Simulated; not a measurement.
# Single-point calculation of CH4GeS (charge −2)

The run: single-point calculation of CH4GeS, charge −2. Method and program: UKS B3LYP5/cc-pVDZ.

Some settings of this run were made unusual or wrong on purpose. The geometry comes from this level: PBE0-D4/def2-TZVP. Figures and captions count atoms from 1; the log counts them from 0 in places.

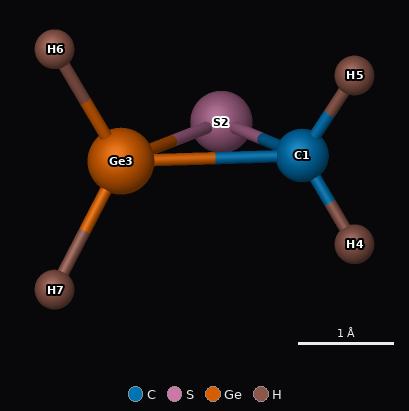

*The structure as given in the input (ball-and-stick view, seen at an oblique angle; atoms are numbered from 1 in the order of the input). Sticks mark near contacts.*

Bond lengths as drawn: C–Ge 1.93 Å, C–H 1.09 Å, C–S 1.85 Å, Ge–H 1.53 Å and Ge–S 2.19 Å.

**Input file**
```yaml
crystal:
  periodic: [false, false, false]
  atoms:
    - {symbol: C, position_ang: [-0.765946, -0.226925, -0.570617]}
    - {symbol: S, position_ang: [-0.430690, -1.473871, 0.749398]}
    - {symbol: Ge, position_ang: [0.771938, 0.330457, 0.447896]}
    - {symbol: H, position_ang: [-0.609622, -0.595228, -1.579239]}
    - {symbol: H, position_ang: [-1.694935, 0.318442, -0.440431]}
    - {symbol: H, position_ang: [0.622145, 1.440316, 1.484729]}
    - {symbol: H, position_ang: [2.168310, 0.138708, -0.137436]}
basis:
  gaussian: {orbitals: cc-pVDZ}
total_charge: -2
magnetization: {spin_polarized: true, initial_magnetization: 0}
hamiltonian: {xc: {name: B3LYP5}}
scf: {lower_state_search: full}
output: {forces: true}
```

Launched with:
```bash
dft run in.yaml --threads 2 --pin off --events-out ev --progress --plain --max-ram 4352MiB
```

**Output**
```
Functional definition: B3LYP5
  name "B3LYP5"
  cite "Stephens, Devlin, Chabalowski & Frisch, J. Phys. Chem. 98, 11623 (1994) doi:10.1021/j100096a001"
  cite "Becke, Phys. Rev. A 38, 3098 (1988) doi:10.1103/PhysRevA.38.3098"
  cite "Lee, Yang & Parr, Phys. Rev. B 37, 785 (1988) doi:10.1103/PhysRevB.37.785"
  cite "Vosko, Wilk & Nusair, Can. J. Phys. 58, 1200 (1980) doi:10.1139/p80-159"
  parameter a0 = 0.2
  parameter ax = 0.72
  parameter ac = 0.81
  exchange = (1 - a0 - ax)*slater_x + ax*b88_x + a0*exact_x
  correlation = (1 - ac)*vwn5_c + ac*lyp_c
824 factors; integrals over basis functions are off by at most 1.1e-3 eV
mean field evaluation 1: about -68431.5971 eV, gradient 3.0e1 eV
mean field evaluation 2: about -68431.6698 eV, gradient 3.0e1 eV
mean field evaluation 4: about -68439.5117 eV, gradient 1.2e1 eV
mean field evaluation 8: about -68440.6589 eV, gradient 7.7e-1 eV
mean field evaluation 16: about -68440.6703 eV, gradient 1.7e-2 eV
mean field evaluation 32: about -68440.7574 eV, gradient 4.5e-3 eV
mean field evaluation 64: about -68440.5972 eV, gradient 8.9e-1 eV
mean field evaluation 96: about -68433.6206 eV, gradient 2.4e1 eV
mean field evaluation 128: about -68440.5095 eV, gradient 8.0e-1 eV
mean field evaluation 160: about -68440.6745 eV, gradient 1.3e-1 eV
mean field evaluation 192: about -68440.7574 eV, gradient 1.2e-3 eV
mean field -68440.75740259 eV, -2515.1514437336 hartree, gradient 2.5e-5 eV, S^2 0.701824; 15 other end points of the search recorded, 0 dependent functions left out
the calculation of the forces begins
reference -68440.75762267 eV, -2515.1514518213 hartree; 30, 30 occupied and 49, 49 virtual orbitals, 824 factors
Total energy: -68440.75762267 eV, -2515.1514518213 hartree
Atom 0 at    -0.765946    -0.226925    -0.570617 Å, force    -0.181501    -0.226157     0.008457 eV/Å
Atom 1 at    -0.430690    -1.473871     0.749398 Å, force    -3.024624    -5.183608     1.276171 eV/Å
Atom 2 at     0.771938     0.330457     0.447896 Å, force     3.154546     3.389979     0.286681 eV/Å
Atom 3 at    -0.609622    -0.595228    -1.579239 Å, force    -0.028145    -0.224123    -1.305772 eV/Å
Atom 4 at    -1.694935     0.318442    -0.440431 Å, force    -1.117798     0.693228    -0.162626 eV/Å
Atom 5 at     0.622145     1.440316     1.484729 Å, force     0.045809     1.240846     0.528660 eV/Å
Atom 6 at     2.168310     0.138708    -0.137436 Å, force     1.151712     0.309835    -0.631571 eV/Å
Dipole moment:     0.035462    -0.074128     0.093286 e Å
```

**Outcome**

```tsv
quantity	value
outcome	converged
total energy	−68440.7576 eV
⟨S²⟩	0.702
SCF solution under orbital rotations	stable
largest force (length of the vector)	6.136 eV/Å
hardware	2 threads of AMD EPYC, 23 GiB of memory available, shared host
wall time	20 s (CPU time 36 s)
peak memory	0.35 GiB
```

**Diagnosis**

The input was spoiled on purpose: charge. The program still converged, but the numbers can't be taken as results for the intended system. ⟨S²⟩ is 0.70 against 0.00 for a pure state: the solution is spin-contaminated.
